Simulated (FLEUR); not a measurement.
MnSe

```cif
data_structure
_symmetry_space_group_name_H-M 'P 1'
_symmetry_Int_Tables_number 1
_cell_length_a 5.4686
_cell_length_b 5.4686
_cell_length_c 5.4686
_cell_angle_alpha 90.000
_cell_angle_beta 90.000
_cell_angle_gamma 90.000
_cell_volume 163.54
loop_
_atom_site_label
_atom_site_type_symbol
_atom_site_fract_x
_atom_site_fract_y
_atom_site_fract_z
_atom_site_occupancy
Se1 Se 0.50000 0.00000 0.00000 1
Se2 Se 0.00000 0.50000 0.00000 1
Se3 Se 0.00000 0.00000 0.50000 1
Se4 Se 0.50000 0.50000 0.50000 1
Mn1 Mn 0.00000 0.00000 0.00000 1
Mn2 Mn 0.50000 0.50000 0.00000 1
Mn3 Mn 0.50000 0.00000 0.50000 1
Mn4 Mn 0.00000 0.50000 0.50000 1
```

Space group Fm-3m; a structure from a database of computed crystals, not necessarily the ambient phase; spin-polarised.

Level of theory: Kohn-Sham DFT of a periodic cell, BLYP, all-electron in FLEUR.

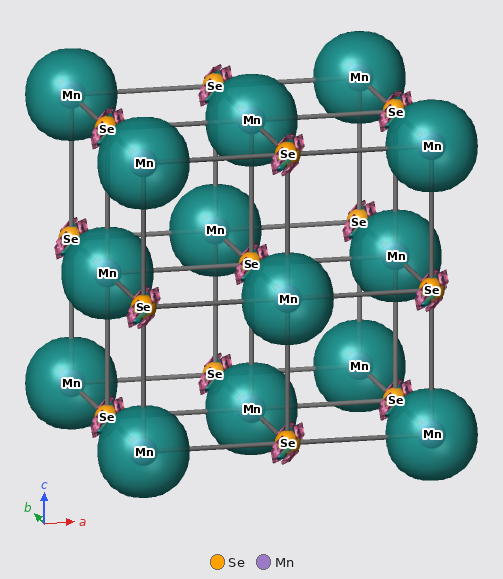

Figure 1. Isosurfaces of the spin density (up minus down) at +0.3 (teal) and −0.3 e/Å³ (pink), seen at an oblique angle. Sticks mark near contacts.

### Which atoms carry the moments, and with what signs?

The spin density sits on Mn: +4.3 μB (×4) in one cell of 8 atoms, with smaller moments on Se (up to +0.14 μB): parallel moments, as they must be, since the calculation's own cell holds one magnetic site. The cell of the calculation (2 atoms) carries 4.7 μB of net spin moment.

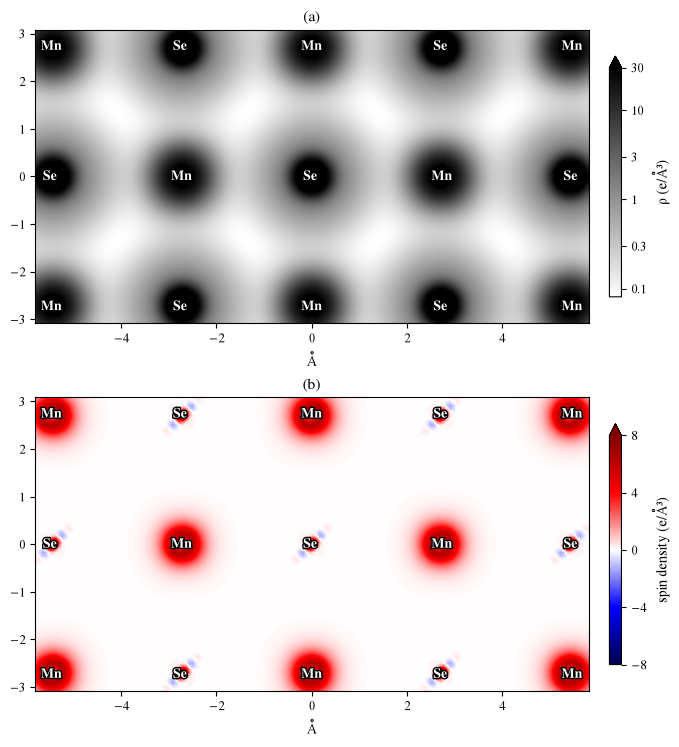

Figure 2. (a) electron density; (b) spin density (up minus down) on the (001) plane of the conventional cell.

### Describe what can be read from this map.

- Atoms in the plane: Se and Mn.
- Mn–Se (2.73 Å): the density is about 0.28 e/Å³ at the midpoint.
- Between the atoms the lowest density in this plane is 0.08 e/Å³.

Run time: the BLYP band structure behind this (2 atoms in its input) took 93 s of wall time on one thread of Intel Xeon Platinum 8259CL (Skylake/Cascade Lake). The command was `inpgen -f crystal.txt -profile fastHighL; fleur_MPI; fleur_MPI (bands)`. The host was shared with other jobs, which can slow a run.
